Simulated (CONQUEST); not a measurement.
## Run report: LuBi, single-point calculation at one volume of an equation of state

- system: LuBi (Fm-3m, 4 atoms in the cell)
- method: Kohn-Sham DFT of a periodic cell, PBE, PseudoDojo NC PBE, no spin polarisation (CONQUEST 1.3)

The structure derives from a Materials Project entry. It belongs to a series of runs on one base structure; here: volume scaled by 0.98.

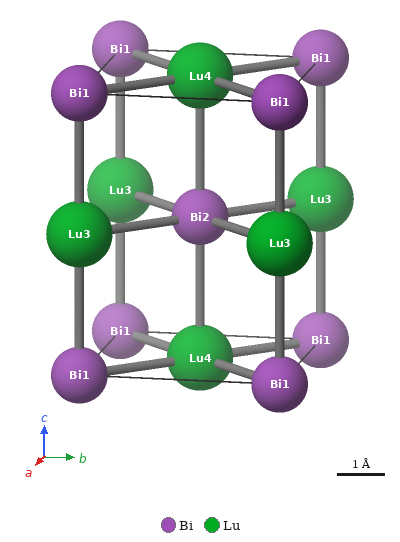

**Figure 1.** The structure as given in the input (ball-and-stick view of the cell of the calculation, seen slightly off an axis; atoms are numbered from 1 in the order of the input). Near neighbours in the crystal (not all of them lie inside the picture): Bi has 6 Lu at 3.08 Å; Lu has 6 Bi at 3.08 Å.

Input
```
IO.Title LuBi
IO.Coordinates coords.dat
IO.FractionalAtomicCoords T
IO.Iprint 2
IO.Iprint_init 1
General.NumberOfSpecies 2
General.PseudopotentialType hamann
AtomMove.TypeOfRun static
AtomMove.FullStress T
Grid.PointsAlongX 48
Grid.PointsAlongY 48
Grid.PointsAlongZ 60
DM.SolutionMethod diagon
Diag.MPMesh T
Diag.GammaCentred T
Diag.MPMeshX 6
Diag.MPMeshY 6
Diag.MPMeshZ 5
Diag.kT 0.00183747
minE.SCTolerance 1e-6
SC.MaxIters 100
IO.AtomChargeOutput T
%block ChemicalSpeciesLabel
1 208.980 Bi
2 174.970 Lu
%endblock
```

Hardware: 1 thread of Intel Xeon (Granite Rapids), 64 GiB of memory available, shared host.

Launch command:
```bash
OMP_NUM_THREADS=1 Conquest
```

What the program printed
```
Simulation cell dimensions:     8.2343 a0 x     8.2343 a0 x    11.6451 a0

      Atomic coordinates (a0)
         Atom         X         Y         Z  Species
            1    0.0000    0.0000    0.0000        1
            2    4.1171    4.1171    5.8225        1
            3    0.0000    0.0000    5.8225        2
            4    4.1171    4.1171    0.0000        2

         Monkhorst-Pack mesh:   6 x   6 x   5 gamma-centred
        This calculation includes non-local pseudopotentials,
         with a maximum core radius of      9.02684318

    Job title: LuBi
    Job to be run: static calculation

    Ground state search:
      Support functions represented with PAO basis
      1:1 PAO to SF mapping
      Non-spin-polarised electrons
      Solving for the K matrix using diagonalisation
      Using Fermi-Dirac smearing

    Integration grid size:     48 x   48 x   60

    Integration grid spacing:  0.172 a0 x 0.172 a0 x 0.194 a0

    Number of species:  2
    --------------------------------------------------------
    |   #  mass (au)  Charge (e)  SF Rad (a0)  NSF  Label  |
    --------------------------------------------------------
    |   1    208.980      15.000        7.763   18  Bi     |
    |   2    174.970      11.000        9.316   19  Lu     |
    --------------------------------------------------------
          SCF tolerance:                 0.00000100
          SCF iterations:               100

    The functional used will be GGA PBE96

           radial cut-off to be used is taken to be max PAO cut-off radius for this species:    7.450315

           greatest ang. mom. for making density from PAOs:  2

           radial cut-off to be used is taken to be max PAO cut-off radius for this species:    9.026843

           greatest ang. mom. for making density from PAOs:  2
    Minimum blocs/proc is     2160. Maximum blocs/proc is     2160
    set_atom_dens: In set_atomic_density, electrons :      52.000000000000
 matrix_size & matrix_size_padH =           74          74

    Screened ion int: energy:    -184.334496895232 Ha

    new_SC_potl: Starting.  Tolerance:  0.10000E-05

    PulayMixSC: Starting Pulay mixing, A_up =  0.500 A_dn =  0.500
    PulayMixSC: Spin non-polarised calculation.
          Harris-Foulkes Energy            :      -257.727635147349929 Ha
          GroundState Energy (E-(1/2)TS)   :      -257.727691886598507 Ha
          Free Energy (E-TS)               :      -257.727748625847028 Ha
          DFT Total Energy                 :      -257.700852644517113 Ha
          Total number of electrons        :        52.000000000001414
    PulayMixSC: Pulay iteration     1 residual:              0.14620E-02
          Harris-Foulkes Energy            :      -257.713560366392187 Ha
          GroundState Energy (E-(1/2)TS)   :      -257.713647728222440 Ha
          Free Energy (E-TS)               :      -257.713735090052694 Ha
          DFT Total Energy                 :      -257.712955630533088 Ha
          Total number of electrons        :        52.000045486120804
    PulayMixSC: Pulay iteration     2 residual:              0.50225E-03
          Harris-Foulkes Energy            :      -257.713320272743772 Ha
          GroundState Energy (E-(1/2)TS)   :      -257.713403013277514 Ha
          Free Energy (E-TS)               :      -257.713485753811256 Ha
          DFT Total Energy                 :      -257.713381307588293 Ha
          Total number of electrons        :        52.000074637225424
    PulayMixSC: Pulay iteration     3 residual:              0.17050E-03
          Harris-Foulkes Energy            :      -257.713393841029983 Ha
          GroundState Energy (E-(1/2)TS)   :      -257.713477725638313 Ha
          Free Energy (E-TS)               :      -257.713561610246643 Ha
          DFT Total Energy                 :      -257.713397881559501 Ha
          Total number of electrons        :        52.000088848076864
    PulayMixSC: Pulay iteration     4 residual:              0.53553E-04
          Harris-Foulkes Energy            :      -257.713400716633885 Ha
          GroundState Energy (E-(1/2)TS)   :      -257.713484003241547 Ha
          Free Energy (E-TS)               :      -257.713567289849152 Ha
          DFT Total Energy                 :      -257.713400628743102 Ha
          Total number of electrons        :        52.000094139397611
    PulayMixSC: Pulay iteration     5 residual:              0.28776E-05
          Harris-Foulkes Energy            :      -257.713400970430712 Ha
          GroundState Energy (E-(1/2)TS)   :      -257.713484296657157 Ha
          Free Energy (E-TS)               :      -257.713567622883602 Ha
          DFT Total Energy                 :      -257.713400955080942 Ha
          Total number of electrons        :        52.000092801126485
    PulayMixSC: Pulay iteration     6 residual:              0.79967E-06
    PulayMixSC: Reached SCF tolerance of  0.79967E-06 after      6 iterations
      | Number of electrons      =        52.000093
      |* band energy as 2Tr[K.H] =       -48.558014405440858 Ha
      |  screened ion-ion energy =      -184.334496895231837 Ha
      |  Ha correction           =         0.693023266937666 Ha
      |  XC correction           =       -25.513886256575784 Ha
      | GS Energy as E-(1/2)TS   =      -257.713484296657157 Ha
      | Free Energy as E-TS      =      -257.713567622883602 Ha
      |* Harris-Foulkes energy   =      -257.713400970430712 Ha
      |* DFT total energy        =      -257.713400955080942 Ha
      |  estimated accuracy      =        -0.000000015349769 Ha

    force: Forces on atoms (Ha/a0)
    force:  Atom   X              Y              Z
    force:     1   0.0000000000   0.0000000000  -0.0000000000
    force:     2   0.0000000000   0.0000000000  -0.0000000000
    force:     3  -0.0000000000  -0.0000000000  -0.0000000000
    force:     4  -0.0000000000   0.0000000000   0.0000000000

    force: Maximum force :        0.00000000(Ha/a0) on atom         3 in z direction
    force: Force Residual:        0.00000000 Ha/a0
    force: Total stress:         -3.04727331     0.00000000     0.00000000 GPa
                             0.00000000    -3.04727331    -0.00000000
                             0.00000000    -0.00000000    -1.65487540
    force: Average pressure:      2.58314068 GPa

    force: Finished force
    get_E_and_F: Change in energy during last step of electronic optimisation: -0.25380E-06

    BIBLIOGRAPHY: Please consider citing the following references in the conquest.bib file

    CONQUEST:         Bowler2002pt, Miyazaki2004, Nakata2020
    Basis:            Bowler2019
    DM:               Bowler:2006xr
    Pseudopotentials: Hamann2013, Bowler2019
    XC functional:    Perdew1996
```

File coords.dat
```
    8.2342944963     0.0000000000     0.0000000000
    0.0000000000     8.2342944963     0.0000000000
    0.0000000000     0.0000000000    11.6450509520
4
  0.0000000000   0.0000000000   0.0000000000 1 T T T
  0.5000000000   0.5000000000   0.5000000000 1 T T T
  0.0000000000   0.0000000000   0.5000000000 2 T T T
  0.5000000000   0.5000000000   0.0000000000 2 T T T
```

Results in brief

| quantity | value |
| --- | --- |
| outcome | converged |
| space group (tolerance 0.01 Å) | Fm-3m (225) |
| electrons treated | 52 |
| free energy | −7012.7434 eV |
| Fermi energy | −4.859 eV |
| gap on the k-point mesh | none (metallic) |
| pressure | 2.58 GPa |
| largest force (length of the vector) | under 0.001 eV/Å |
| wall time | 70 s |
| peak memory | 1.3 GiB |

Notes

Spin–orbit coupling is left out, which matters for Bi.
